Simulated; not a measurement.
# Ga2O3 (R-3c): Ga_i (4-fold void), q = +2, part 2 of 2

How does the lattice of Ga2O3 (R-3c) respond to Ga_i (4-fold void) at charge +2, and which states lie at the filling edge? The model is a cell of 80 host atoms with 1 Ga put in.

Plane-wave PAW DFT, PBEsol; relaxation and single points of a defect supercell at fixed charge in a uniform background.

So far: The starting structure; Relaxation, PBEsol.

## Step 2: Relaxation, PBEsol (continued)

Level of this step: plane-wave PAW DFT, PBEsol; relaxation of all atoms of a defect supercell at fixed charge in a uniform background; PAW set soft_1.

Step by step:

```tsv
step	energy less that of the first step (eV)	largest force component (eV/Å)
1	0.0000	20.5417
2	-6.2273	8.3269
3	-9.0797	1.7525
4	-10.1055	1.0078
5	-10.3873	0.0296
6	-10.3873	0.0294
7	-10.3885	0.0043
```

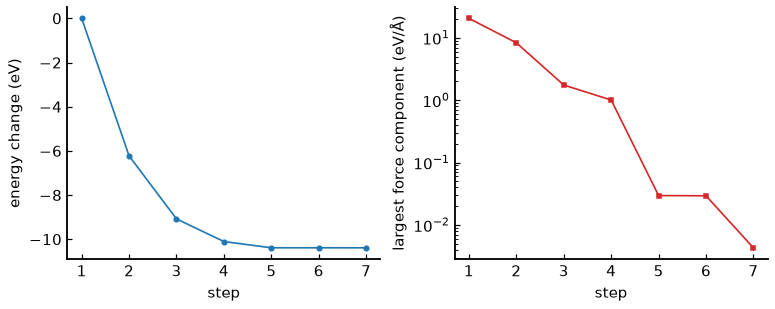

Energy and largest force along the relaxation.

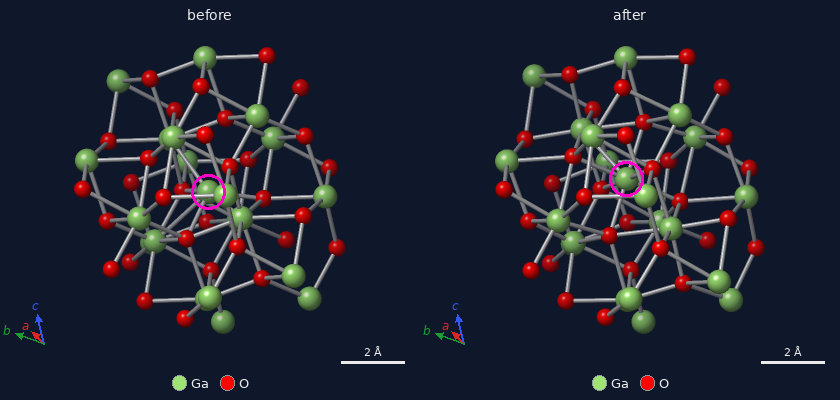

Before and after: the atoms that start within 5 Å of the centre. Ga81, which moves most, is ringed if it is among them.

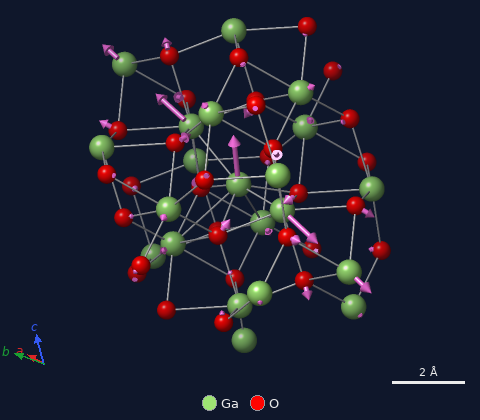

Displacements in the relaxation from the typed sites near the centre, exaggerated, the mean shift taken out; the longest in the cell stands for 0.51 Å.

The atoms that moved most (Å, from the sites as typed, ahead of the random displacement, the mean shift of all atoms taken out):

```tsv
atom	dx	dy	dz	length
Ga81	-0.268	-0.393	0.185	0.510
Ga41	0.003	0.005	-0.487	0.487
Ga33	0.003	0.005	0.482	0.482
Ga42	0.003	0.005	-0.264	0.264
Ga34	0.003	0.005	0.259	0.259
O60	0.147	0.071	-0.012	0.164
O17	0.018	0.163	0.008	0.164
O8	-0.126	0.096	-0.012	0.159
```

The largest force component ends at 0.0043 eV/Å, within the tolerance of 0.02 eV/Å. The energy fell by 10.39 eV, counted from the randomly displaced start.

Neighbours of Ga81 at the end:

```tsv
atom	distance (Å)
O26	1.971
O8	1.971
O69	1.971
O75	1.971
O17	1.971
O60	1.971
Ga33	2.425
Ga41	2.425
```

## Step 3: Levels and charges at this geometry

The relaxed structure is kept and the sampling changed to a 2×2×2 shifted mesh. This run also reports how far each state near the gap is spread, and the spin density at the nuclei.

The sampling is now a 2×2×2 shifted mesh.

File qp2_M1.point/input.yaml:

```yaml
crystal:
  checkpoint: "../qp2_M1.relax.run"
  host: checkpoint
total_charge: 2
basis:
  ecutwfc: 420
  xc_grid: 2
hamiltonian:
  xc: pbesol
  pseudopotentials: { kind: paw, paw: { folder: soft_1 }, xc_functional: pbe }
kpoints:
  mp_grid: { grid: [2, 2, 2], shift: [0.5, 0.5, 0.5] }
magnetization:
  spin_polarized: true
  initial_magnetization: 1
  spin_locking: { lock_magnetization: hard }
scf:
  occupations: { method: fermi_dirac, width: 0.01 }
  max_iter: 60
output:
  forces: true
  eigenvalues: true
  charged_corrections:
    epsilon: [4.48, 4.48, 4.34]
    static_epsilon: [13.08, 13.08, 18.82]
    defect_position: [0.043095, 0.488884, 0.447135]
  eigenstates: { localisation: true }
  populations: true
  efg: {}
  band_densities: [{ bands: [v1, v1] }, { bands: [c1, c1] }]
  write_density: true
  write_potential: true
  volumetric_format: npy
checkpoint:
  read: "../qp2_M1.relax.run"
  write: "../qp2_M1.point.run"
  compress: false
  write_wavefunctions: false
  write_every: 100000
```

Started as:

```bash
dft run input.yaml --threads 4 --pin off --max-ram 15073MiB --backend cpu --events-out ev --progress --plain --runs-dir out
```

Numbers of over 12 decimals in the logs are rounded to 6 here.

What it wrote:

```text
[...]
crystal.checkpoint: the structure is that of <dir>, a `relax` run, at its step 7: its result, under pbesol at a charge of 2 e; 81 atoms read, 0 with a starting moment; crystal.structure_sha256 for this input is
[...]
Crystal: 81 atoms, lattice volume = 776.784 Å³
Basis set: ecut = 420 eV, 15215 PW (Γ), exchange–correlation on 144×144×144 points (8 copies of the dense FFT grid, shifted against one another)
Bands: 439, of which v1, the nominal top of the filled ones, is band 358 counted from 1 (357 counted from 0)
Symmetry: 1 space group operations
[...]
k-points: 4 of 8 (time reversal used)
[...]
Stability of the state it starts from, as read at its close in the collinear treatment: not read negative (Ritz values of 1 − χ₀K, real part plus size of imaginary part, from 0.98 to 1.6, by its mixing steps under no symmetry); [...]
Starting moments: Σ|m| = 1 μB on 81 of 81 sites; this step starts from the density that it was given
[...]
iter 1 solved again at ethr=5.61e-7 eV; its pass at ethr=3.10e-3 eV (dr2=4.01e-3 eV) is discarded
[...]
SCF iter   8: F=-150497.358079 eV  HF=-150497.358079 eV  |F-HF|=2.91e-10  |Δ(HF+E_count)|=   2.59e-9  Δρ=2.37e-7 (↑2.37e-7 ↓1.88e-7)  dr2=1.32e-9  dr2_m=5.08e-11  M=1.000 μB ∫|m|=1.113 μB  ethr=3.21e-12  ⟨swp⟩=6.0  Hψ=16530  notcnv=0
SCF 1 converged in 8 iterations: F = -150497.358079 eV  dr2 = 1.32e-9
[...]
SCF converged after 8 iterations
[...]
Magnetization: 1.0000 μB (358.0000 up, 357.0000 down)
Absolute magnetization: 1.0126 μB (∫|ρ↑−ρ↓|, with the PAW one-centre terms)
[...]
Per-site moments (μB) at R_I (Å): [(0.00513844, 0.788517), (0.00499359, 0.777201), (0.00377078, 0.787607), [... 78 left out ...]
Free energy (F): -150497.358079 eV
[...]
Internal energy: -150497.358079 eV  (E = F + TS)
E sigma→0 (E₀):  -150497.358079 eV
Fermi energy:    12.798666 (↑ 13.603746, ↓ 10.720624) eV
[...]
--- Forces (eV/Å), atoms counted from 1 ---
  atom   1  Ga    -0.00983592    -0.01221343    -0.00458248
  atom   2  Ga    -0.02337418    -0.01405332     0.00654341
  [... 5 atoms left out ...]
  atom   8  O      0.05885850    -0.03042029    -0.00816154
  [... 8 atoms left out ...]
  atom  17  O      0.00105424    -0.06602784     0.00883792
  [... 6 atoms left out ...]
  atom  24  Ga     0.00073781    -0.02675599    -0.00709715
  [... 1 atom left out ...]
  atom  26  O      0.05648112     0.03481786     0.00891237
  [... 14 atoms left out ...]
  atom  41  Ga    -0.00101297     0.00027605     0.00335585
  [... 18 atoms left out ...]
  atom  60  O     -0.05531878    -0.03513263    -0.00849536
  [... 8 atoms left out ...]
  atom  69  O     -0.00065834     0.06604765    -0.00850396
  [... 5 atoms left out ...]
  atom  75  O     -0.05921767     0.03097370     0.00803557
  [... 5 atoms left out ...]
  atom  81  Ga    -0.00081862    -0.00112229    -0.00075721
  max |Σ_I F_I| component: 2.65e-8 eV/Å
--- PAW observables at the nuclei: V_zz in 10²¹ V/m², potentials from the cell's mean, atoms counted from 1 ---
  [... 2 lines on atoms farther from the defect left out ...]
  atom   2  Ga V_zz =    +3.996392   η = 0.7874   by run symmetry: allowed
            electrostatic potential = -4134.963224 V   contact ρ = 191123.510144 e/Å³   contact ρ_s (e/Å³): all electrons +1.763168, valence +1.740394
  [... 10 lines on atoms farther from the defect left out ...]
  atom   8  O  V_zz =    -4.062700   η = 0.7126   by run symmetry: allowed
[...]
atom  17  O  V_zz =    -4.062842   η = 0.7132   by run symmetry: allowed
[...]
atom  24  Ga V_zz =    +3.999406   η = 0.7863   by run symmetry: allowed
[...]
atom  26  O  V_zz =    -4.061397   η = 0.7125   by run symmetry: allowed
[...]
atom  41  Ga V_zz =    +1.101041   η = 0.0030   by run symmetry: allowed
[...]
atom  60  O  V_zz =    -4.062098   η = 0.7127   by run symmetry: allowed
[...]
atom  69  O  V_zz =    -4.063483   η = 0.7127   by run symmetry: allowed
[...]
atom  75  O  V_zz =    -4.062040   η = 0.7137   by run symmetry: allowed
[...]
atom  81  Ga V_zz =    +0.225425   η = 0.0047   by run symmetry: allowed
[...]
F Makov-Payne    = n/a  (the rows are of the electrons' constant alone; dft place-levels tells what screens the charge)
[...]
--- Band table (eV; the first three rows and the last of 8) ---
[...]
[... further k-points left out ...]
--- Löwdin populations: 81 sites ---
  site symbol       q [e]    m [muB]
     0     Ga     11.9645     0.0167
     1     Ga     11.9705     0.0169
  [... 5 atoms left out ...]
     7      O      6.6281     0.0132
  [... 8 atoms left out ...]
    16      O      6.6281     0.0132
  [... 6 atoms left out ...]
    23     Ga     11.9705     0.0169
  [... 1 atom left out ...]
    25      O      6.6281     0.0132
  [... 14 atoms left out ...]
    40     Ga     11.9895     0.0175
  [... 18 atoms left out ...]
    59      O      6.6281     0.0132
  [... 8 atoms left out ...]
    68      O      6.6281     0.0132
  [... 5 atoms left out ...]
    74      O      6.6281     0.0132
  [... 5 atoms left out ...]
    80     Ga     12.0133     0.0124
  spilling = 0.002411 (of n_electrons = 715.000000)
--- Band densities, each state counted as filled ---
  window                                       electrons  max residual (eV)  cut levels
  bands: [v1, v1]                    1.000000 + 1.000000             5.4e-5           0
  bands: [c1, c1]                    1.000000 + 1.000000             6.0e-5           0
```

The job ended after 6.2 min (4 threads of Arm Neoverse V1, shared host; peak memory 6.4 GiB; 24 min of CPU time).

The column dr2 measures how far the density is from self-consistency, as an energy; F and HF (Harris–Foulkes) agree once it is small.

Under PBEsol at a 2×2×2 shifted mesh the largest force component on this structure is 0.07 eV/Å.

States next to the filling edge at the first k-point, on the run's own zero (eigenstates.tsv). The participation number counts the atoms that a state is spread over, of 81; bands count from 0.

```tsv
spin	band	energy (eV)	occupation	participation	largest share on	share
down	351	8.995	1.00	36.5	O30	0.05
down	352	9.065	1.00	42.7	O56	0.04
down	353	9.067	1.00	32.5	O29	0.09
down	354	9.067	1.00	32.4	O65	0.08
down	355	9.099	1.00	25.2	O29	0.11
down	356	9.100	1.00	25.2	O6	0.10
down	357	12.283	0.00	80.1	Ga34	0.02
down	358	14.105	0.00	78.6	Ga34	0.02
down	359	15.086	0.00	42.2	Ga34	0.06
down	360	15.269	0.00	61.1	Ga81	0.04
down	361	15.275	0.00	62.7	Ga13	0.03
up	352	9.050	1.00	42.6	O56	0.04
up	353	9.052	1.00	32.3	O29	0.09
up	354	9.052	1.00	32.3	O65	0.08
up	355	9.085	1.00	25.2	O29	0.11
up	356	9.085	1.00	25.1	O6	0.10
up	357	12.254	1.00	80.0	Ga34	0.02
up	358	14.078	0.00	78.5	Ga34	0.02
up	359	15.055	0.00	41.5	Ga34	0.06
up	360	15.240	0.00	61.4	Ga81	0.03
up	361	15.249	0.00	62.6	Ga13	0.03
up	362	15.250	0.00	62.5	Ga1	0.04
```

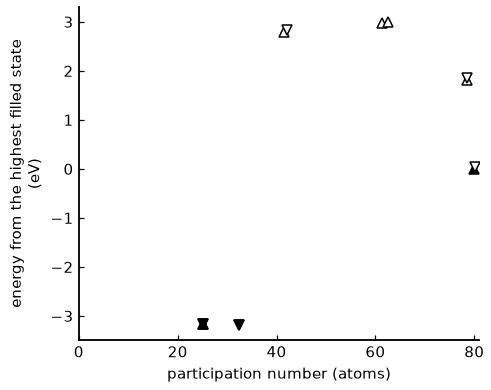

States next to the filling edge at the first k-point: energy against spread. Filled marks are occupied, open marks empty; triangles up and down are the spins.

Löwdin populations of the atoms near the centre, and their excess over far atoms of the same element, which can also hold differences between inequivalent host sites (the log counts sites from 0):

```tsv
atom	distance from the centre (Å)	electrons	excess
Ga81	0.51	12.013	0.048
O8	1.70	6.628	-0.004
O26	1.74	6.628	-0.004
O69	1.74	6.628	-0.004
Ga41	2.29	11.990	0.025
O17	2.30	6.628	-0.004
O60	2.30	6.628	-0.004
O75	2.33	6.628	-0.004
```

The atoms' spheres hold 0.57 of the 1 μB, none over 0.02 μB.

Contact couplings A = (2/3) μ0 ge μB gN μN ρs / (2S h), for each element's most abundant magnetic isotope:

```tsv
atom	isotope	distance from the centre (Å)	contact spin density (e/Å³)	A (MHz)
Ga34	69Ga	5.25	1.94	309.1
Ga42	69Ga	4.88	1.94	309.0
Ga41	69Ga	2.29	1.87	297.4
Ga33	69Ga	2.65	1.86	297.3
Ga74	69Ga	3.44	1.76	281.2
Ga2	69Ga	2.55	1.76	281.1
Ga52	69Ga	3.37	1.76	281.1
Ga14	69Ga	3.01	1.76	281.0
Ga24	69Ga	2.64	1.76	281.0
Ga62	69Ga	3.04	1.76	280.9
```

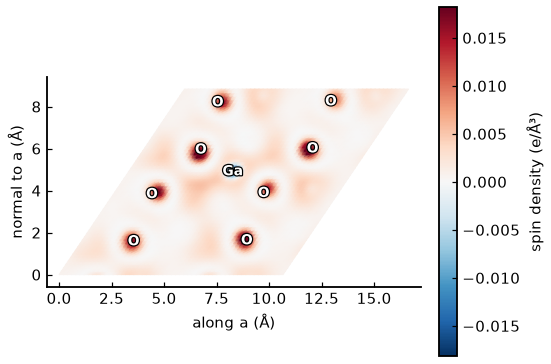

Spin density in the ac plane at fractional y = 0.489, through the centre, with atoms of O and Ga within 0.45 Å of it.

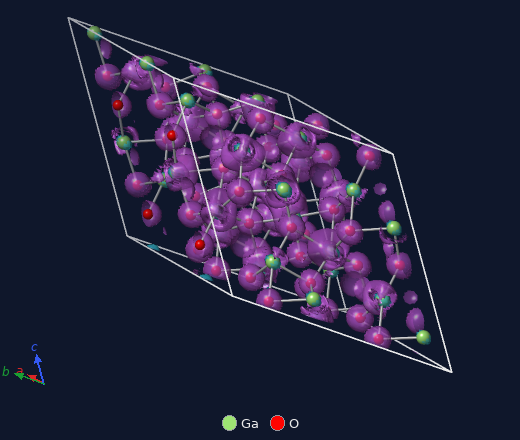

Surfaces of spin density = ±0.0027 e/Å³, which hold about 50 % of the integral of its size. The two colours are the two signs.

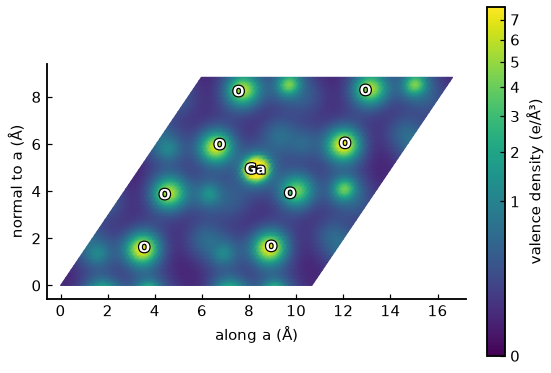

Valence density in the ac plane at fractional y = 0.489, through the centre, with atoms of O and Ga within 0.45 Å of it. It is the smooth field of the valence electrons, not physical close to the nuclei. The colour scale is stretched toward low values.

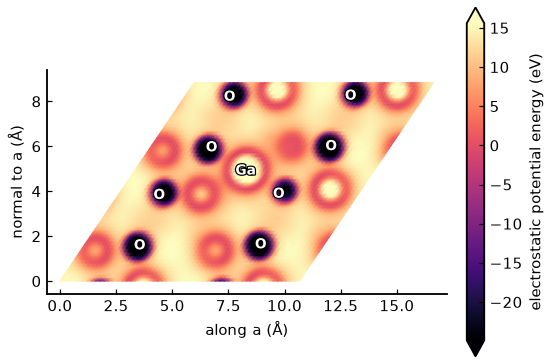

Electrostatic potential energy in the ac plane at fractional y = 0.489, through the centre, with atoms of O and Ga within 0.45 Å of it. With pseudopotentials it is smooth inside the atoms' cores, unlike the true potential.

## Step 4: Results

| Item | Value |
| --- | --- |
| charge | +2 |
| total moment | 1.00 μB, locked in the input |
| energy gained in the first finished relaxation of this state as set up | 10.39 eV, from the start as set up |
| largest displacement from the places given at the start | 0.51 Å |
| neighbours of Ga81 | O 1.97, O 1.97, O 1.97, O 1.97, O 1.97, O 1.97 Å |
| states at the filling edge | highest filled above lowest empty |

At charge +2 the cell relaxes by 10.39 eV from its start (a figure that depends in part on that start) in its first finished relaxation; after the last one (PBEsol) atoms stand up to 0.51 Å from the places given at the start. The energy fell by 10.389 eV from the randomly displaced start; against the sites as typed, Ga81 ends farthest off, by 0.51 Å, once the mean shift is taken out. Under PBEsol at a 2×2×2 shifted mesh, the highest filled level lies above the lowest empty one, over k-points or spin channels, under a smearing of 0.01 eV. Under PBEsol the spin or a carrier reads as spread out; as far as it is, those hyperfine couplings shrink as the cell grows and aren't those of a centre alone. Limits: PBEsol makes the gap too small and tends to spread out bound carriers.

[Logs are printed without paths, hosts, clocks, repeated set-up lines and the standing remarks that a program may print on its own settings, such as how far it seeks lower states.]

[Hosts, paths, dates, database ids (printed as entryN), source tags and the programs' standing remarks are cut or masked in the printed files.]

[A defect's name tells the site on which it was built; relaxed atoms can leave that site.]

[For some hosts the program warned that the k-mesh of the response run may be too coarse for force constants and the static dielectric constant; such warnings are not shown here.]
